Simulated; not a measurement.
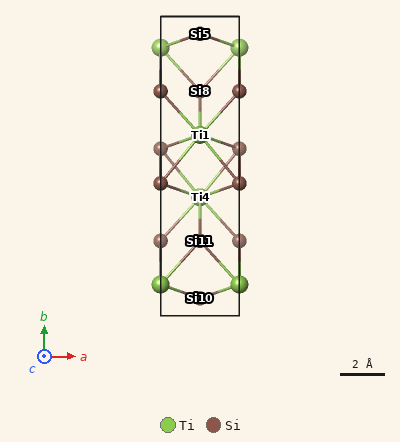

*The structure as given in the input (ball-and-stick view of the cell of the calculation, along the c axis; atoms are numbered from 1 in the order of the input).*

Run report: TiSi2, single-point calculation

System: TiSi2 (Cmcm, 12 atoms in the cell).
Method: DFT, PBEsol, plane waves, PAW, no spin polarisation.

The structure derives from a Materials Project entry. Figures and captions count atoms from 1; the log counts them from 0 in places.

## The input
```yaml
crystal:
  lattice:
    - [3.6577315644, 0.0, 0.0]
    - [0.0, 13.8821779191, 0.0]
    - [0.0, 0.0, 3.6978397845]
  atoms:
    - { symbol: Ti, position: [0.5, 0.6041751939, 0.75] }
    - { symbol: Ti, position: [0.0, 0.8958248061, 0.25] }
    - { symbol: Ti, position: [0.0, 0.1041751939, 0.75] }
    - { symbol: Ti, position: [0.5, 0.3958248061, 0.25] }
    - { symbol: Si, position: [0.5, 0.9421042954, 0.75] }
    - { symbol: Si, position: [0.0, 0.5578957046, 0.25] }
    - { symbol: Si, position: [0.0, 0.7500734043, 0.75] }
    - { symbol: Si, position: [0.5, 0.7499265957, 0.25] }
    - { symbol: Si, position: [0.0, 0.4421042954, 0.75] }
    - { symbol: Si, position: [0.5, 0.0578957046, 0.25] }
    - { symbol: Si, position: [0.5, 0.2500734043, 0.75] }
    - { symbol: Si, position: [0.0, 0.2499265957, 0.25] }
basis:
  ecutwfc: 420
kpoints:
  mp_grid: { grid: [10, 4, 10] }
hamiltonian:
  xc: pbesol
scf:
  occupations: { method: gaussian, width: 0.1 }
  lower_state_search: standard
output:
  forces: true
  eigenvalues: true
  stress: true
```

Run on 1 thread of AMD EPYC (Zen 5), 64 GiB of memory available, shared host.

Command:
```bash
dft run input.yaml --threads 1 --pin off --max-ram 2560MiB --backend cpu --events-out ev --progress --plain --runs-dir out
```

## What the program printed
```
Engine: dft, x86_64-unknown-linux-gnu
Pseudopotentials: kind: paw
Pseudopotential: Ti, paw, valence charge 12, recommended cutoff 420 eV (normal), Ti.paw
Pseudopotential: Si, paw, valence charge 4, recommended cutoff 420 eV (normal), Si.paw
Functional definition: PBEsol
  exchange = pbesol_x
  correlation = pbesol_c
Crystal: 12 atoms, lattice volume = 187.766 Å³
Basis set: ecut = 420 eV, 3667 PW (Γ), exchange–correlation on 50×192×50 points (8 copies of the dense FFT grid, shifted against one another)
Bands: 52, of which v1, the nominal top of the filled ones, is band 40 counted from 1 (39 counted from 0)
Symmetry: 16 space group operations
Space group: Cmcm (ITA 63), of the structure as read, at distance tolerance 5.7e-5 Å
k-points: 108 of 400
Non-local potential: Ti, projectors of the file, l = 0: 3, l = 1: 2, l = 2: 3, l = 3: 1
Non-local potential: Si, projectors of the file, l = 0: 2, l = 1: 2, l = 2: 2
PAW form: soft (Blöchl's): semilocal exchange-correlation on the pseudo side does not see the compensation charge
PAW frozen core: Ti, regenerated for the run's functional, and the local potential with it (the file was generated under x = pbe(κ = 0.804, μ = 0.2195149727645171), c = pbe(β = 0.06672455060314922))
PAW frozen core: Si, regenerated for the run's functional, and the local potential with it (the file was generated under x = pbe(κ = 0.804, μ = 0.2195149727645171), c = pbe(β = 0.06672455060314922))
PAW one-centre angular grid: Ti, 590 points (default); XC on 64 Gauss nodes
PAW one-centre angular grid: Si, 110 points (default); XC on 64 Gauss nodes
Initial density: superposition of atomic densities (neutral atoms: chi_scale 0, normalization atom), corrected by the library's trained network
Initial wavefunctions: pseudopotential atomic-orbital guess
Functional: x = pbesol(κ = 0.804, μ = 0.12345679012345678), c = pbesol(β = 0.046)
SCF iter   1: F=—  HF=-14874.666616 eV  |F-HF|=—  |Δ(HF+E_count)|=         —  Δρ=4.63e-3  dr2=7.48e-2  ethr=1.77e-3  ⟨swp⟩=6.9  Hψ=24486  notcnv=0
preconditioner: auto → Kerker (q_TF=auto, 2.367 Å⁻¹)  [metal: Δε(μ)=0.019 eV  Ē_g=5.932 eV  σ=0.100 eV  W_gap=0.11  n_scr=38 (ndim 8)  ℏωp=18.8 eV  f_vac=0.000  D(μ)=3.16/eV (n_scr^D=10)]
SCF iter   2: F=—  HF=-14874.657480 eV  |F-HF|=—  |Δ(HF+E_count)|=   9.14e-3  Δρ=2.36e-3  dr2=1.89e-2  ethr=9.35e-5  ⟨swp⟩=1.4  Hψ=6634  notcnv=0  defer=5
SCF iter   3: F=—  HF=-14874.654239 eV  |F-HF|=—  |Δ(HF+E_count)|=   3.24e-3  Δρ=4.30e-4  dr2=9.71e-4  ethr=2.36e-5  ⟨swp⟩=2.7  Hψ=7914  notcnv=0  defer=5
SCF iter   4: F=—  HF=-14874.654074 eV  |F-HF|=—  |Δ(HF+E_count)|=   1.65e-4  Δρ=1.25e-4  dr2=5.32e-5  ethr=1.21e-6  ⟨swp⟩=2.2  Hψ=6848  notcnv=0  defer=5
SCF iter   5: F=—  HF=-14874.654018 eV  |F-HF|=—  |Δ(HF+E_count)|=   5.55e-5  Δρ=3.15e-5  dr2=3.95e-6  ethr=6.65e-8  ⟨swp⟩=2.1  Hψ=7041  notcnv=0  defer=6
SCF iter   6: F=—  HF=-14874.654018 eV  |F-HF|=—  |Δ(HF+E_count)|=   6.39e-7  Δρ=8.39e-6  dr2=2.04e-7  ethr=4.94e-9  ⟨swp⟩=2.3  Hψ=7311  notcnv=0  defer=6
SCF iter   7: F=-14874.654018 eV  HF=-14874.654018 eV  |F-HF|=3.80e-9  |Δ(HF+E_count)|=   4.50e-8  Δρ=2.12e-6  dr2=6.77e-9  ethr=1.25e-10  ⟨swp⟩=10.2  Hψ=23248  notcnv=0
SCF 1 converged in 7 iterations: F = -14874.654018 eV  dr2 = 6.77e-9
  greatest PAW one-centre occupation: 0.999 electrons in one spin orbital (limit 2), on the Ti atom at site 3 (counted from 0), in its partial waves of l = 0
SCF converged after 7 iterations
Free energy (F): -14874.654018 eV
Harris-Foulkes:  -14874.654018 eV  (|F-HF|=3.80e-9)
Internal energy: -14874.638774 eV  (E = F + TS)
E sigma→0 (E₀):  -14874.646396 eV
Entropy (-TS):   -0.015244 eV (-1.270 meV/atom)
Fermi energy:    11.417391 eV
--- Per-component energies (eV) ---
  E_band       = -558.302004
  E_kinetic    = 1413.099371
  E_local      = -4340.888534  (includes V_loc(G=0)·N_el)
  E_nonlocal   = 239.439303
  E_hartree    = 1849.355866
  E_xc         = -829.639201
  E_vxc        = -867.930540  (∫ρ·V_xc dr)
  E_paw        = -8079.917756  (= ΣΔE_a)
  E_vpaw       = -700.734632  (= ΣTr[D̂ρ^β])
  E_aug_tail   = 0.000515  (compensation charges beyond the density's cutoff)
  E_ewald      = -5126.898361
  E_core_change = 0.810023  (= ΣΔE_core)
  E_smearing   = -0.015244  (= −TS)
  E_closure    = 0.000000  (closes the sum)
  Σ components = -14874.654018   (vs F -14874.654018, Δ=0.00e0)
--- Forces (eV/Å), atoms counted from 1 ---
  atom   1  Ti     0.00000000    -0.00369484     0.00000000
  atom   2  Ti    -0.00000000     0.00369484    -0.00000000
  atom   3  Ti     0.00000000    -0.00369484     0.00000000
  atom   4  Ti     0.00000000     0.00369484    -0.00000000
  atom   5  Si     0.00000000     0.00633222    -0.00000000
  atom   6  Si    -0.00000000    -0.00633222     0.00000000
  atom   7  Si     0.00000000     0.00086878    -0.00000000
  atom   8  Si     0.00000000    -0.00086878     0.00000000
  atom   9  Si     0.00000000     0.00633222    -0.00000000
  atom  10  Si    -0.00000000    -0.00633222     0.00000000
  atom  11  Si     0.00000000     0.00086878    -0.00000000
  atom  12  Si     0.00000000    -0.00086878     0.00000000
  max |Σ_I F_I| component: 1.75e-18 eV/Å
--- Stress (GPa, compression-positive) ---
      -14.011873      -0.000000      -0.000000
       -0.000000     -10.586341      -0.000000
       -0.000000      -0.000000     -15.110994
  P = ⅓ Tr σ = -13.2364 GPa (-132.364 kbar)
--- Band table (eV; the first three rows and the last of 108) ---
  k-point 0: bands = ["-45.3719", "-45.3718", "-45.3664", "-45.3663", "-21.7774", "-21.7735", "-21.7679", "-21.7675", "-21.7593", "-21.7589", "-21.7583", "-21.7579", "-21.7410", "-21.7406", "-21.7233", "-21.7194", "-0.9499", "-0.4150", "-0.0462", "1.0562", "3.3875", "5.2023", "6.4277", "8.0944", "8.2911", "8.5564", "8.5859", "8.7088", "8.7205", "8.8973", "8.9078", "9.1636", "9.1714", "9.4468", "9.4798", "9.5365", "9.5464", "10.4013", "11.7654", "11.8104", "11.8797", "12.0137", "12.1048", "12.1714", "12.1839", "12.2353", "12.2535", "12.6676", "12.9175", "13.2554", "13.2778", "13.7194"]
  k-point 1: bands = ["-45.3716", "-45.3715", "-45.3663", "-45.3663", "-21.7767", "-21.7734", "-21.7673", "-21.7670", "-21.7625", "-21.7624", "-21.7592", "-21.7588", "-21.7438", "-21.7438", "-21.7230", "-21.7195", "-0.8406", "-0.3113", "0.0606", "1.1500", "3.4812", "5.2365", "6.4364", "7.0206", "7.3220", "7.9596", "8.0265", "8.7840", "8.7909", "9.0688", "9.1357", "9.3939", "9.4419", "9.5245", "9.5687", "9.7796", "9.8588", "10.7668", "11.4190", "11.6560", "11.9439", "12.0231", "12.0595", "12.0860", "12.1415", "12.1948", "12.3252", "12.9924", "13.1228", "13.2339", "13.3176", "13.3418"]
  k-point 2: bands = ["-45.3706", "-45.3706", "-45.3662", "-45.3661", "-21.7766", "-21.7754", "-21.7735", "-21.7730", "-21.7658", "-21.7655", "-21.7588", "-21.7585", "-21.7500", "-21.7483", "-21.7233", "-21.7208", "-0.5153", "-0.0018", "0.3781", "1.4306", "3.7168", "5.1741", "5.6896", "5.6954", "6.8199", "6.9293", "7.0272", "8.8538", "8.9570", "9.0295", "9.3525", "9.4212", "9.4825", "9.6997", "9.7136", "9.9832", "10.5585", "10.8162", "11.0870", "11.2585", "11.7278", "11.8301", "11.9643", "11.9743", "12.1326", "12.5364", "12.6956", "12.7187", "13.3458", "13.4116", "13.4150", "13.4332"]
  k-point 107: bands = ["-45.3646", "-45.3646", "-45.3646", "-45.3646", "-21.8041", "-21.8041", "-21.8041", "-21.8041", "-21.7903", "-21.7903", "-21.7903", "-21.7903", "-21.7316", "-21.7316", "-21.7316", "-21.7316", "3.0535", "3.0535", "3.0535", "3.0535", "4.0550", "4.0550", "4.0550", "4.0550", "5.6123", "5.6123", "5.6123", "5.6123", "7.6046", "7.6046", "7.6046", "7.6046", "8.4286", "8.4286", "8.4286", "8.4286", "9.2348", "9.2348", "9.2348", "9.2348", "12.9757", "12.9757", "12.9757", "12.9757", "13.0316", "13.0316", "13.0316", "13.0316", "13.7168", "13.7168", "13.7168", "13.7168"]
```

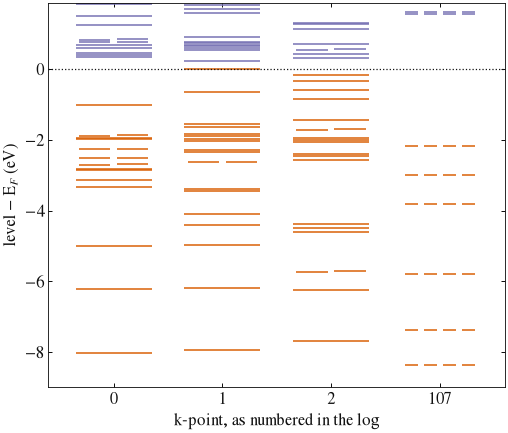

*Kohn–Sham levels near the Fermi level (dotted) at the few k-points that the log prints; levels within 0.02 eV of each other stand side by side.*

The system is metallic on the full mesh.

## Summary

- outcome: converged
- space group (tolerance 0.01 Å): Cmcm (63)
- electrons treated: 80
- free energy: −14874.6540 eV
- Fermi energy: 11.417 eV
- gap on the k-point mesh: none (metallic)
- pressure: −13.24 GPa
- largest force (length of the vector): 0.006 eV/Å
- wall time: 22 s
- peak memory: 0.94 GiB

## Remarks

Settings chosen away from the usual ones: scf.lower_state_search set to standard. The cell is under a tension of 13.2 GPa at this level, so it is not at its equilibrium volume.
